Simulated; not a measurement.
# V_F (−1) in a 96-atom cell of LiF (Fm-3m), part 2 of 2

Aim: the structure, spin and electronic states of V_F in LiF (Fm-3m) with charge −1. The model is a cell of 96 host atoms with 1 F taken out.

Plane-wave PAW DFT, PBEsol; relaxation and single points of a defect supercell at fixed charge in a uniform background.

So far: Set-up; Geometry, PBEsol.

## Step 3: Single point

Level of this step: plane-wave PAW DFT, PBEsol; single point of a charged defect supercell on the structure relaxed with PBEsol; PAW set soft_1.

The relaxed structure is kept and the sampling changed to a 2×2×2 shifted mesh. This run also reports how far each state near the gap is spread.

The sampling is now a 2×2×2 shifted mesh.

File qm1.point/input.yaml:

```yaml
crystal:
  checkpoint: "../qm1.relax.run"
  host: checkpoint
total_charge: -1
basis:
  ecutwfc: 420
  xc_grid: 2
hamiltonian:
  xc: pbesol
  pseudopotentials: { kind: paw, paw: { folder: soft_1 }, xc_functional: pbe }
kpoints:
  mp_grid: { grid: [2, 2, 2], shift: [0.5, 0.5, 0.5] }
scf:
  occupations: { method: fermi_dirac, width: 0.01 }
  max_iter: 60
output:
  forces: true
  eigenvalues: true
  charged_corrections:
    epsilon: 2.09
    static_epsilon: 9.46
    defect_position: [0.5, 0.625, 0.375]
  eigenstates: { localisation: true }
  populations: true
  band_densities: [{ bands: [v1, v1] }, { bands: [c1, c1] }]
  write_density: true
  write_potential: true
  volumetric_format: npy
checkpoint:
  read: "../qm1.relax.run"
  write: "../qm1.point.run"
  compress: false
  write_wavefunctions: false
  write_every: 100000
```

Command:

```sh
$ dft run input.yaml --threads 4 --pin off --max-ram 7536MiB --backend cpu --events-out ev --progress --plain --runs-dir out
```

Numbers of over 12 decimals in the logs are rounded to 6 here.

What it wrote:

```text
[...]
crystal.checkpoint: the structure is that of <dir>, a `relax` run, at its step 5: its result, under pbesol at a charge of -1 e; 95 atoms read, 0 with a starting moment; crystal.structure_sha256 for this input is
[...]
Crystal: 95 atoms, lattice volume = 771.801 Å³
Basis set: ecut = 420 eV, 15053 PW (Γ), exchange–correlation on 120×160×160 points (8 copies of the dense FFT grid, shifted against one another)
Bands: 332, of which v1, the nominal top of the filled ones, is band 237 counted from 1 (236 counted from 0)
Symmetry: 1 space group operations
[...]
k-points: 4 of 8 (time reversal used)
[...]
SCF iter   5: F=-47502.185632 eV  HF=-47502.185632 eV  |F-HF|=5.06e-8  |Δ(HF+E_count)|=   4.48e-8  Δρ=4.03e-6  dr2=7.44e-8  ethr=2.11e-11  ⟨swp⟩=25.8  Hψ=9745  notcnv=0
SCF 1 converged in 5 iterations: F = -47502.185632 eV  dr2 = 7.44e-8
[...]
SCF converged after 5 iterations
Free energy (F): -47502.185632 eV
[...]
Internal energy: -47502.185632 eV  (E = F + TS)
E sigma→0 (E₀):  -47502.185632 eV
Fermi energy:    9.062194 eV
[...]
--- Forces (eV/Å), atoms counted from 1 ---
  atom   1  Li     0.00180859    -0.00115904    -0.00164785
  atom   2  F     -0.00181678    -0.00126164     0.00450883
  [... 17 atoms left out ...]
  atom  20  F      0.00436201    -0.00198751    -0.00054868
  [... 23 atoms left out ...]
  atom  44  F     -0.00974795    -0.00412422    -0.00894011
  [... 5 atoms left out ...]
  atom  50  F     -0.00857322    -0.00874844    -0.00442510
  [... 1 atom left out ...]
  atom  52  Li    -0.00060245    -0.00358273     0.00028236
  [... 5 atoms left out ...]
  atom  58  Li     0.00106722     0.00464958    -0.00615620
  [... 1 atom left out ...]
  atom  60  Li    -0.00465909    -0.00080959    -0.00433504
  [... 21 atoms left out ...]
  atom  82  Li     0.00150762     0.00237319     0.00155847
  atom  83  F     -0.00101857     0.00588879     0.00402909
  atom  84  Li     0.00058508    -0.00592500     0.00219032
  [... 5 atoms left out ...]
  atom  90  Li     0.00153456     0.00218498    -0.00570560
  [... 5 atoms left out ...]
  max |Σ_I F_I| component: 7.23e-6 eV/Å
--- Charged-cell corrections in eV (Makov–Payne, q = -1.000 e, ε = 2.090 of the electrons, 9.460 with the ions) ---
[...]
E_corr1          = +1.069962  (monopole, q²α_M/2εL)
  F Makov-Payne    = n/a  (the rows are of the electrons' constant alone; dft place-levels tells what screens the charge)
[...]
--- Band table (eV) ---
[...]
[... further k-points left out ...]
--- Löwdin populations: 95 sites ---
  site symbol       q [e]
     0     Li      2.2233
     1      F      7.7215
  [... 17 atoms left out ...]
    19      F      7.7303
  [... 23 atoms left out ...]
    43      F      7.7303
  [... 5 atoms left out ...]
    49      F      7.7303
  [... 1 atom left out ...]
    51     Li      2.3962
  [... 5 atoms left out ...]
    57     Li      2.3954
  [... 1 atom left out ...]
    59     Li      2.3941
  [... 21 atoms left out ...]
    81     Li      2.3947
    82      F      7.7303
    83     Li      2.3955
  [... 5 atoms left out ...]
    89     Li      2.3953
  [... 5 atoms left out ...]
  spilling = 0.006716 (of n_electrons = 474.000000)
--- Band densities, each state counted as filled ---
  window                                       electrons  max residual (eV)  cut levels
  bands: [v1, v1]                               2.000000             2.8e-9           0
  bands: [c1, c1]                               2.000000             1.9e-4           0
```

The job ended after 1.7 min (4 threads of Arm Neoverse V1, shared host; peak memory 4.6 GiB).

Under PBEsol at a 2×2×2 shifted mesh the largest force component on this structure is 0.01 eV/Å.

States next to the filling edge at the first k-point, on the run's own zero (eigenstates.tsv). The participation number counts the atoms that a state is spread over, of 95; bands count from 0.

| spin | band | energy (eV) | occupation | participation | largest share on | share |
| --- | --- | --- | --- | --- | --- | --- |
| both | 231 | 0.757 | 2.00 | 39.7 | F30 | 0.06 |
| both | 232 | 0.770 | 2.00 | 42.1 | F87 | 0.04 |
| both | 233 | 0.809 | 2.00 | 43.8 | F95 | 0.03 |
| both | 234 | 0.816 | 2.00 | 41.4 | F83 | 0.05 |
| both | 235 | 0.838 | 2.00 | 44.2 | F20 | 0.04 |
| both | 236 | 7.925 | 2.00 | 9.4 | Li52 | 0.13 |
| both | 237 | 10.169 | 0.00 | 89.0 | Li1 | 0.02 |
| both | 238 | 10.966 | 0.00 | 81.9 | F20 | 0.02 |
| both | 239 | 11.066 | 0.00 | 50.5 | F46 | 0.04 |
| both | 240 | 11.143 | 0.00 | 52.8 | Li60 | 0.05 |
| both | 241 | 11.367 | 0.00 | 68.2 | F24 | 0.03 |

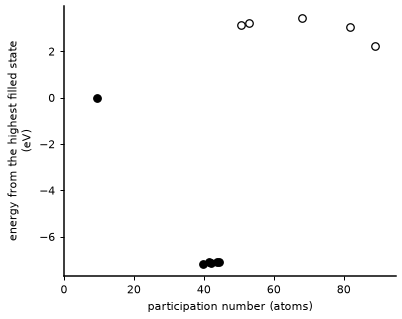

States next to the filling edge at the first k-point: energy against spread. Filled marks are occupied, open marks empty.

Under PBEsol at the first k-point of a 2×2×2 shifted mesh, the highest filled state is spread over 9 of 95 atoms, and the lowest empty one, 2.24 eV above it, is spread over 89 of 95 atoms.

Valence electrons by atom (Löwdin), nearest atoms first, with the excess over far atoms of the same element, which can also hold differences between inequivalent host sites (the log counts sites from 0):

| atom | distance from the centre (Å) | electrons | excess |
| --- | --- | --- | --- |
| Li52 | 1.92 | 2.396 | 0.173 |
| Li84 | 1.92 | 2.396 | 0.172 |
| Li58 | 1.92 | 2.395 | 0.172 |
| Li90 | 1.92 | 2.395 | 0.172 |
| Li82 | 1.92 | 2.395 | 0.171 |
| Li60 | 1.93 | 2.394 | 0.170 |
| F20 | 2.90 | 7.730 | 0.009 |
| F83 | 2.90 | 7.730 | 0.009 |

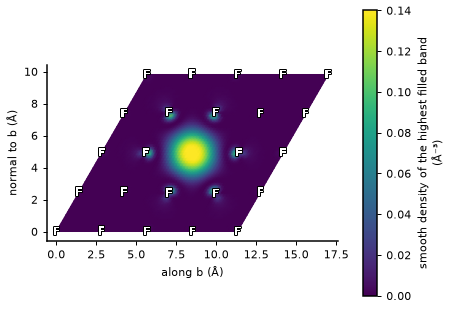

Smooth density of the highest filled band in the bc plane at fractional x = 0.500, through the centre, with atoms of F within 0.45 Å of it.

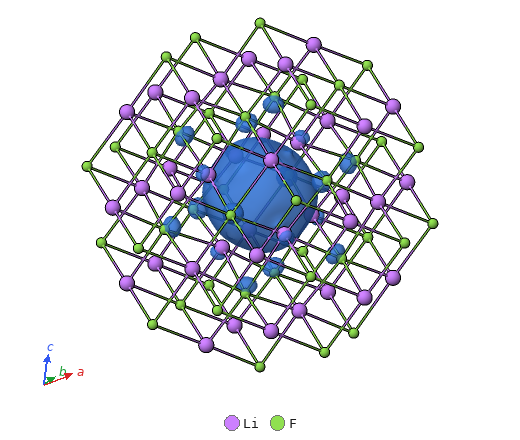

Surface of smooth density of the highest filled band = 0.036 Å⁻³, which holds about 70 % of the integral of its size. Atoms within 5.5 Å of the centre are drawn.

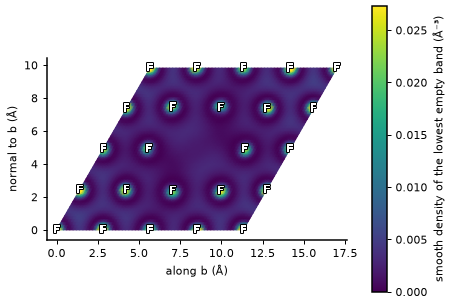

Smooth density of the lowest empty band in the bc plane at fractional x = 0.500, through the centre, with atoms of F within 0.45 Å of it.

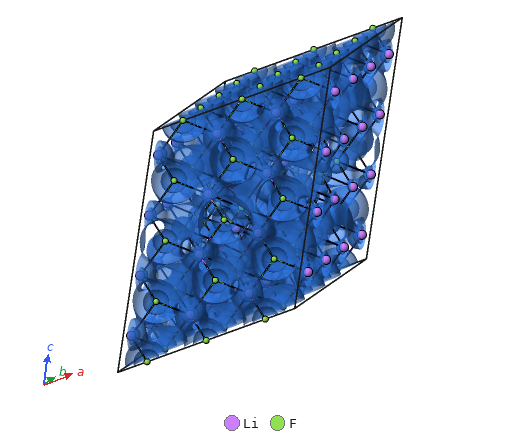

Surface of smooth density of the lowest empty band = 0.0025 Å⁻³, which holds about 70 % of the integral of its size.

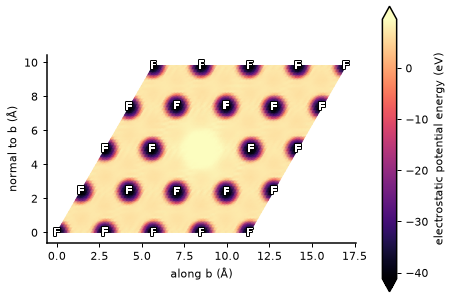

Electrostatic potential energy in the bc plane at fractional x = 0.500, through the centre, with atoms of F within 0.45 Å of it. With pseudopotentials it is smooth inside the atoms' cores, unlike the true potential.

## Step 4: What came out

| Property | Result |
| --- | --- |
| charge | −1 |
| total moment | none, the run has no spin polarisation |
| energy gained in the first finished relaxation of this state as set up | 1.10 eV, from the randomly displaced start |
| largest displacement from the ideal sites | 0.09 Å |
| atoms nearest to the centre | Li 1.92, Li 1.92, Li 1.92, Li 1.92, Li 1.92, Li 1.93 Å |
| correction by place-levels, image charge and alignment (PBEsol) | 0.36 eV |
| highest filled state at the first k-point | spread over 9 of 95 atoms |
| lowest empty state at the first k-point | 2.24 eV above it, spread over 89 of 95 atoms |

What this shows: At charge −1 the cell relaxes by 1.10 eV from its start (a figure that depends in part on that start) in its first finished relaxation; after the last one (PBEsol) atoms stand up to 0.09 Å from the ideal sites; at the first k-point the highest filled state is spread over 9 of 95 atoms and the lowest empty one lies 2.24 eV above it. place-levels (PBEsol) holds charge −1 at 0 μB, and puts (0/−1) at 7.47 eV above the valence top, with a gap of 9.06 eV. The energy fell by 1.104 eV from the randomly displaced start; against the sites as typed, F75 ends farthest off, by 0.09 Å. Against a neutral run at the same places, place-levels reads the difference in charge as narrow (0.68 Å where it is widest against the cell, wide from 1.20 Å); the carrier so read can be that of either run. Limits: the images are only 8.5 Å apart; PBEsol makes the gap too small and tends to spread out bound carriers.

[Logs are printed without paths, hosts, clocks, repeated set-up lines and the standing remarks that a program may print on its own settings, such as how far it seeks lower states.]

[Hosts, paths, dates, database ids (printed as entryN), source tags and the programs' standing remarks are cut or masked in the printed files.]

[A defect's name tells the site on which it was built; relaxed atoms can leave that site.]

[For some hosts the program warned that the k-mesh of the response run may be too coarse for force constants and the static dielectric constant; such warnings are not shown here.]
